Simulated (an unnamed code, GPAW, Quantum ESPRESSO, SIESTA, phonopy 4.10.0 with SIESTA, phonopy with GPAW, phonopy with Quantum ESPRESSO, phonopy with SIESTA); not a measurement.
System: AlN, space group Fm-3m.

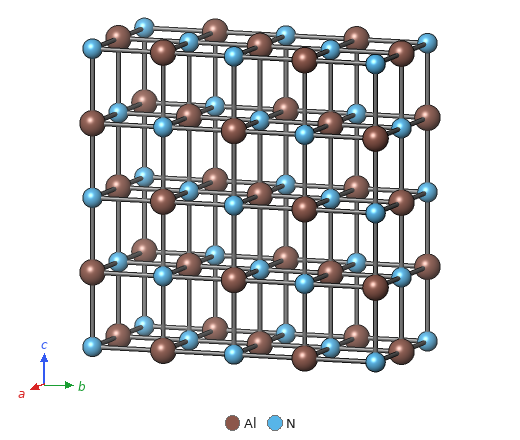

The structure (aluminium brown, nitrogen blue). 1×2×2 conventional cells are drawn. Some periodic images of atoms are drawn too.

Symmetry: Fm-3m, No. 225, cubic system. Conventional cell: a = 4.014 Å, b = 4.014 Å, c = 4.014 Å, α = 90.00°, β = 90.00°, γ = 90.00°. Nearest to Al lie 6 N at 2.01 Å. Nearest to N lie 6 Al at 2.01 Å. Farther neighbours and most contacts between anions are not listed.

```
Al N
1.0
    -2.00725    0.00000    2.00725
     0.00000    2.00725    2.00725
    -2.00725    2.00725    0.00000
Al N
1 1
Direct
  0.50000 0.50000 0.50000
  0.00000 0.00000 0.00000
```

Computed with phonopy 4.10.0 with SIESTA 5.4.2: DFT LDA, numerical atomic orbitals (TZP), PseudoDojo norm-conserving pseudopotentials converted to PSML. Run with grid guard on, TZP basis, cutoff 800 Ry, orbital energy shift 0.002 Ry, smearing width 0.01 eV, 4×4×4 k-mesh, own relaxed cell on, 2×2×2 supercell, displacement 0.02 Å, n displaced cells 2.

No LO-TO term; unit eigenvectors of the mass-weighted matrix.

Question: Give the vibrational modes at Γ at this level of theory.

2 atoms give 6 modes, of which three are translations at zero and 3 are optical. In the optical mode the centre of mass rests, so N takes the share M(Al)/(M(N) + M(Al)) = 66 % of the kinetic energy. The highest mode in this list at Γ, 485.0 cm⁻¹, has its largest share on N (66 % of the kinetic energy).

Modes at Γ, with each element's share of the kinetic energy:

```tsv
mode	frequency (cm⁻¹)	symmetry	Al %	N %
1	0.0	T1u	66	34
2	0.0	T1u	66	34
3	0.0	T1u	66	34
4	485.0	T1u	34	66
5	485.0	T1u	34	66
6	485.0	T1u	34	66
```

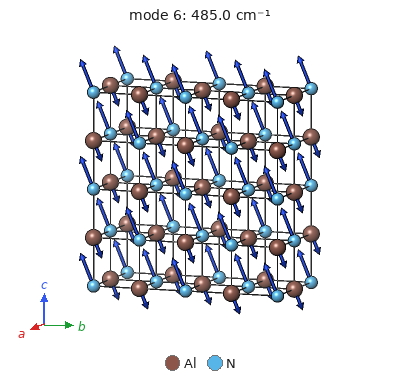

Displacement patterns of mode 6 at Γ; arrows are exaggerated. 1×2×2 conventional cells are drawn.

Measured cost: 32 min on 4 threads of Intel Xeon at 2.70GHz, shared host (SIESTA, forces on displaced supercells, LDA, AlN, 2 atoms in the unit cell, k-mesh 4×4×4, basis TZP, supercell 2×2×2).

[Host names and launcher messages were left out of these logs when they were recorded.]

[Logs are printed without paths, hosts, clocks, repeated set-up lines and the standing remarks that a program may print on its own settings, such as how far it seeks lower states.]

[Hosts, paths, dates, database ids (printed as entryN), source tags and the programs' standing remarks are cut or masked in the printed files.]

[This study's Quantum ESPRESSO runs used version 7.5.]
